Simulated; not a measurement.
## From PBE to G0W0: KMgH3 (Pm-3m)

Wanted: the gap of KMgH3 (Pm-3m) with a many-body correction, and the time that it takes.

Main program and level: unnamed code; PBE, then G0W0 on it, plane waves, PAW.

**1. The starting structure**

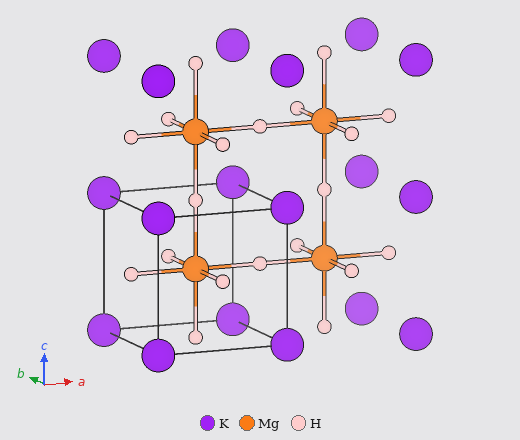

Start, viewed slightly off an axis; potassium purple, magnesium orange, hydrogen pink. 2×1×2 cells are drawn. Some periodic images of atoms are drawn too.

The cell and positions come from the Crystallography Open Database and are kept as given unless a step says otherwise. The default PAW set here is soft_2. Its files were made with PBE.

**2. Bands along the symmetry lines**

Levels along a band path and on the mesh show where this functional puts the band edges.

This step: DFT, PBE, plane waves, PAW.

The input, input.yaml:

```yaml
crystal:
  lattice:
    - [4.025, 0.0, 0.0]
    - [0.0, 4.025, 0.0]
    - [0.0, 0.0, 4.025]
  atoms:
    - { symbol: K, position: [0.0, 0.0, 0.0] }
    - { symbol: Mg, position: [0.5, 0.5, 0.5] }
    - { symbol: H, position: [0.0, 0.5, 0.5] }
    - { symbol: H, position: [0.5, 0.0, 0.5] }
    - { symbol: H, position: [0.5, 0.5, 0.0] }
kpoints:
  mp_grid: { grid: [6, 6, 6] }
  band_path:
    path:
      - [[0.0, 0.0, 0.0], [0.0, 0.5, 0.0], [0.5, 0.5, 0.0], [0.0, 0.0, 0.0], [0.5, 0.5, 0.5], [0.0, 0.5, 0.0]]
      - [[0.5, 0.5, 0.5], [0.5, 0.5, 0.0]]
    npoints: 10
hamiltonian:
  xc: pbe
scf:
  occupations: { method: fermi_dirac, width: 0.02 }
  n_extra_bands: 5
output:
  eigenvalues: true
  forces: true
  stress: true
  write_density: true
  write_potential: true
  elf: true
  volumetric_format: npy
```

The run is started by

```
$ dft run input.yaml --threads 3 --pin off --max-ram 64512MiB --backend cuda --events-out ev --progress --plain --runs-dir out --devices 1 --max-vram 24GiB  # rebuilt from the run's record
```

Numbers of over 12 decimals in the logs are rounded to 6 here.

Log:

```text
scf.n_extra_bands = 5 over 11 filled bands (N_el = 22.0): the run solves 16 bands
GPUs: using 1 of 1 available (devices: 1).
Engine: dft, x86_64-unknown-linux-gnu
Pseudopotentials: kind: paw
Pseudopotential: K, paw, valence charge 9, recommended cutoff 420 eV (normal), K.paw
Pseudopotential: Mg, paw, valence charge 10, recommended cutoff 420 eV (normal), Mg.paw
Pseudopotential: H, paw, valence charge 1, recommended cutoff 420 eV (normal), H.paw
Functional definition: PBE
  parameter kappa = 0.804
  parameter beta = 0.066725
  exchange = pbe_x(kappa = kappa, mu = beta*pi^2/3)
  correlation = pbe_c(beta = beta)
device memory: the entry about to start is reckoned to put 0.8 GiB on a device that reports 74.3 GiB free (of which the cap on the GPU budget leaves the run 24.0 GiB)
GPU FFT provider: cuFFT
GPU libraries: cuBLAS 13.8.2, cuFFT 12.4.0, cuSOLVER 12.3.4
Crystal: 5 atoms, lattice volume = 65.208 Å³
Basis set: ecut = 420 eV, 1309 PW (Γ), exchange–correlation on 54×54×54 points (8 copies of the dense FFT grid, shifted against one another)
Bands: 16, of which v1, the nominal top of the filled ones, is band 11 counted from 1 (10 counted from 0)
Symmetry: 48 space group operations
Space group: Pm-3m (ITA 221), of the structure as read, at distance tolerance 4.0e-5 Å
k-points: 20 of 216
Non-local potential: K, projectors of the file, l = 0: 3, l = 1: 2, l = 2: 2
Non-local potential: Mg, projectors of the file, l = 0: 3, l = 1: 2, l = 2: 1
Non-local potential: H, projectors of the file, l = 0: 2, l = 1: 1
PAW form: soft (Blöchl's): semilocal exchange-correlation on the pseudo side does not see the compensation charge
PAW one-centre angular grid: K, 110 points (default); XC on 64 Gauss nodes
PAW one-centre angular grid: Mg, 110 points (default); XC on 64 Gauss nodes
PAW one-centre angular grid: H, 110 points (default); XC on 64 Gauss nodes
Initial density: superposition of atomic densities (neutral atoms: chi_scale 0, normalization atom), corrected by the library's trained network
Initial wavefunctions: pseudopotential atomic-orbital guess
GPU buffer pool allocated for 19683 grid points (all kernels)
GPU transforms: local potential and band sums: pruned to the plane-wave sphere, on 27×27×27
Functional: x = pbe(κ = 0.804, μ = 0.219515), c = pbe(β = 0.066725)
SCF iter   1: F=—  HF=-3510.504665 eV  |F-HF|=—  |Δ(HF+E_count)|=         —  Δρ=3.92e-4  dr2=3.99e-5  ethr=1.77e-3  ⟨swp⟩=5.9  Hψ=1775  notcnv=0
preconditioner: auto → Resta (q_TF=auto, 2.276 Å⁻¹)  ε∞=2.4  [insulator: Δε(μ)=2.445 eV  Ē_g=13.706 eV  σ=0.020 eV  W_gap=1.00  n_scr=18 (ndim 8)  ℏωp=15.9 eV  f_vac=0.000  D(μ)=0.00/eV (n_scr^D=0)  ε∞_Penn≈2.4]
SCF iter   2: F=—  HF=-3510.503605 eV  |F-HF|=—  |Δ(HF+E_count)|=   1.06e-3  Δρ=2.29e-4  dr2=2.32e-5  ethr=1.81e-7  ⟨swp⟩=3.0  Hψ=872  notcnv=0  defer=12
SCF iter   3: F=—  HF=-3510.503631 eV  |F-HF|=—  |Δ(HF+E_count)|=   2.58e-5  Δρ=1.25e-4  dr2=7.35e-6  ethr=1.06e-7  ⟨swp⟩=2.1  Hψ=515  notcnv=0  defer=13
SCF iter   4: F=—  HF=-3510.503652 eV  |F-HF|=—  |Δ(HF+E_count)|=   2.08e-5  Δρ=3.79e-5  dr2=5.11e-7  ethr=3.34e-8  ⟨swp⟩=2.0  Hψ=520  notcnv=0  defer=13
iter 5 did not close the SCF: its close was put off for the readings that it lacked (scf_convergence_deferred on its scf_iter line)
SCF iter   5: F=-3510.503652 eV  HF=-3510.503652 eV  |F-HF|=1.44e-9  |Δ(HF+E_count)|=   2.45e-7  Δρ=4.16e-6  dr2=6.78e-9  ethr=2.32e-9  ⟨swp⟩=2.0  Hψ=493  notcnv=0  defer=13
SCF iter   6: F=-3510.503652 eV  HF=-3510.503652 eV  |F-HF|=2.64e-11  |Δ(HF+E_count)|=  4.79e-10  Δρ=3.06e-7  dr2=3.81e-11  ethr=3.08e-11  ⟨swp⟩=7.9  Hψ=2170  notcnv=0
SCF 1 converged in 6 iterations: F = -3510.503652 eV  dr2 = 3.81e-11
  greatest PAW one-centre occupation: 1.000 electrons in one spin orbital (limit 2), on the Mg atom at site 1 (counted from 0), in its partial waves of l = 0
device memory: the entry about to start is reckoned to put 1.0 GiB on a device that reports 74.3 GiB free (of which the cap on the GPU budget leaves the run 24.0 GiB)
NSCF: frozen V_eff on 62 k-points, pencils in batches of 32, up to order 72
SCF converged after 6 iterations
Free energy (F): -3510.503652 eV
Harris-Foulkes:  -3510.503652 eV  (|F-HF|=2.64e-11)
Internal energy: -3510.503652 eV  (E = F + TS)
E sigma→0 (E₀):  -3510.503652 eV
Fermi energy:    4.274691 eV
--- Per-component energies (eV) ---
  E_band       = -473.153647
  E_kinetic    = 371.494035
  E_local      = -2263.135131  (includes V_loc(G=0)·N_el)
  E_nonlocal   = 111.941902
  E_hartree    = 801.759259
  E_xc         = -192.022514
  E_vxc        = -238.310038  (∫ρ·V_xc dr)
  E_paw        = -1075.661459  (= ΣΔE_a)
  E_vpaw       = -58.659613  (= ΣTr[D̂ρ^β])
  E_aug_tail   = -0.003364  (compensation charges beyond the density's cutoff)
  E_ewald      = -1264.876380
  E_smearing   = -0.000000  (= −TS)
  E_closure    = -0.000000  (closes the sum)
  Σ components = -3510.503652   (vs F -3510.503652, Δ=0.00e0)
--- Forces (eV/Å), atoms counted from 1 ---
  atom   1  K      0.00000000    -0.00000000     0.00000000
  atom   2  Mg     0.00000000    -0.00000000     0.00000000
  atom   3  H      0.00000000    -0.00000000     0.00000000
  atom   4  H      0.00000000    -0.00000000     0.00000000
  atom   5  H      0.00000000     0.00000000    -0.00000000
  max |Σ_I F_I| component: 2.77e-27 eV/Å
--- Stress (GPa, compression-positive) ---
       -0.035075      -0.000000       0.000000
        0.000000      -0.035075       0.000000
        0.000000       0.000000      -0.035075
  P = ⅓ Tr σ = -0.0351 GPa (-0.351 kbar)
--- Band table (eV; the first three rows and the last of 20) ---
  k-point 0: bands = [... 7 lower, -9.3419, -2.3819, 2.5981, 2.5981, 8.9034, 8.9034, 8.9034, 11.2059, ... 1 higher]
  k-point 1: bands = [... 7 lower, -9.3368, -2.1214, 2.1767, 2.6968, 8.8023, 8.8023, 9.0538, 10.5264, ... 1 higher]
  k-point 2: bands = [... 7 lower, -9.3267, -1.4189, 1.1588, 2.9152, 8.5886, 8.5886, 9.4650, 9.7869, ... 1 higher]
  k-point 19: bands = [... 7 lower, -9.4760, 0.9873, 0.9873, 0.9873, 5.4890, 8.7927, 8.7927, 8.7927, ... 1 higher]
```

Run time: 2.2 s. Hardware: 1 × NVIDIA H100 80GB HBM3 (shared by 3 runs) with 3 threads of AMD EPYC 7R13 (Zen 3), shared host; peak memory 0.94 GiB; 2.2 s of CPU time.

The column dr2 measures how far the density is from self-consistency, as an energy; F and HF (Harris–Foulkes) agree once it is small.

Numbers from this step:

| Quantity | Value |
| --- | --- |
| pressure | -0.03507 GPa |
| filled bands | 11 |
| gap | 2.451 eV |
| valence top at | X |
| conduction bottom at | R |
| least direct gap | 4.502 eV |

Over mesh and path the gap is 2.451 eV, from k = (0.000, 0.500, 0.000) to k = (0.500, 0.500, 0.500). The least direct gap found is 4.502 eV, at k = (0.500, 0.500, 0.500).

Electronic bands along the path, in eV, zero at the top of the highest nominally filled band:

| point | band 8 | band 9 | band 10 | band 11 | band 12 | band 13 | band 14 | band 15 |
| --- | --- | --- | --- | --- | --- | --- | --- | --- |
| Γ | -12.38 | -5.42 | -0.44 | -0.44 | 5.87 | 5.87 | 5.87 | 8.17 |
| X | -12.36 | -3.78 | -2.71 | 0.00 | 5.44 | 5.44 | 5.97 | 7.59 |
| M | -12.34 | -2.86 | -1.90 | -1.90 | 3.71 | 6.26 | 6.96 | 6.96 |
| Γ | -12.38 | -5.42 | -0.44 | -0.44 | 5.87 | 5.87 | 5.87 | 8.17 |
| R | -12.51 | -2.05 | -2.05 | -2.05 | 2.45 | 5.75 | 5.75 | 5.75 |
| X | -12.36 | -3.78 | -2.71 | 0.00 | 5.44 | 5.44 | 5.97 | 7.59 |
| jump to R | -12.51 | -2.05 | -2.05 | -2.05 | 2.45 | 5.75 | 5.75 | 5.75 |
| M | -12.34 | -2.86 | -1.90 | -1.90 | 3.71 | 6.26 | 6.96 | 6.96 |

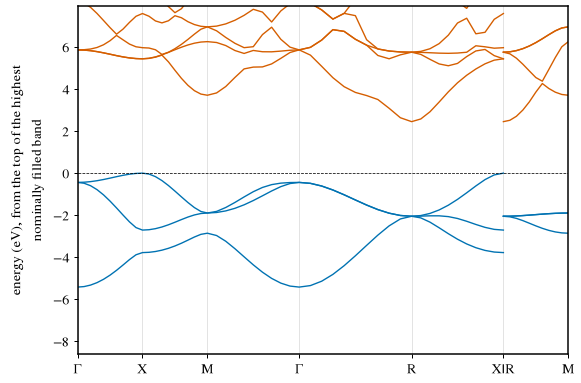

Electronic bands along the path; lines of filled and empty bands in two colours.

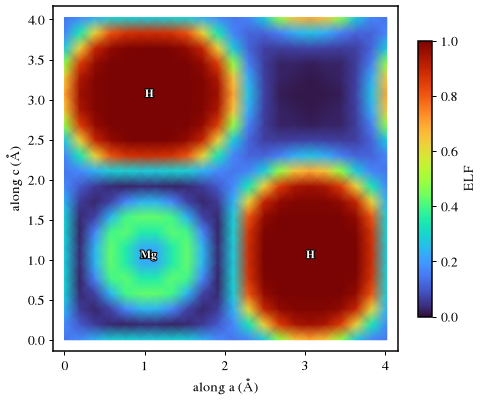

ELF in the ac plane at fractional y = 0.500, with atoms of Mg and H within 0.2 Å of it. It is the smooth field of the valence electrons, not physical close to the nuclei. The map starts off the cell's origin, so that atoms lie inside it.

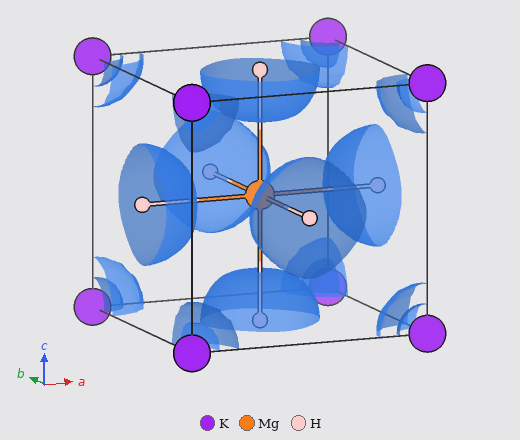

Surface of ELF = 0.85.

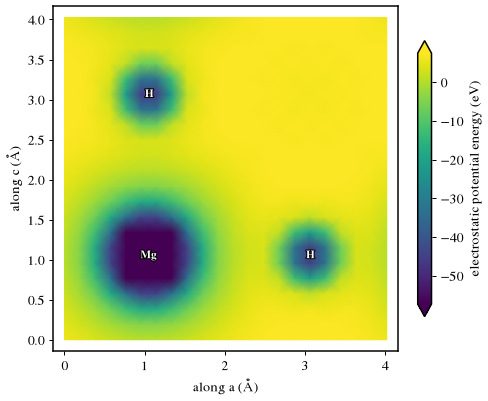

Electrostatic potential energy in the ac plane at fractional y = 0.500, with atoms of Mg and H within 0.2 Å of it. With pseudopotentials it is smooth inside the atoms' cores, unlike the true potential. The map starts off the cell's origin, so that atoms lie inside it.

(Part 1 of 2 ends here.)

[Paths, hosts, dates, memory and timing lines, banners, echoed tables and standing remarks are left out of the program output.]

[Logs are printed without paths, hosts, clocks, repeated set-up lines and the standing remarks that a program may print on its own settings, such as how far it seeks lower states.]

[Runs of the session that timed out or met a known fault of the program may be left out.]

[Cells called generated may have been cut or substituted from an entry of the Crystallography Open Database or the Materials Project.]

[Hosts, paths, dates, database ids (printed as entryN), source tags and the programs' standing remarks are cut or masked in the printed files.]

[Where an RPA ε∞ is given, it is that of the G0W0 mesh and is not shown converged in it. Names of k-points follow the symmetry that the program found, which can be lower than the space group named. Band edges on a path are those of the sampled points; other points can move an edge, and change direct to indirect where valleys lie close.]

[Hybrid gaps are those of their k-mesh and are not shown converged in it.]
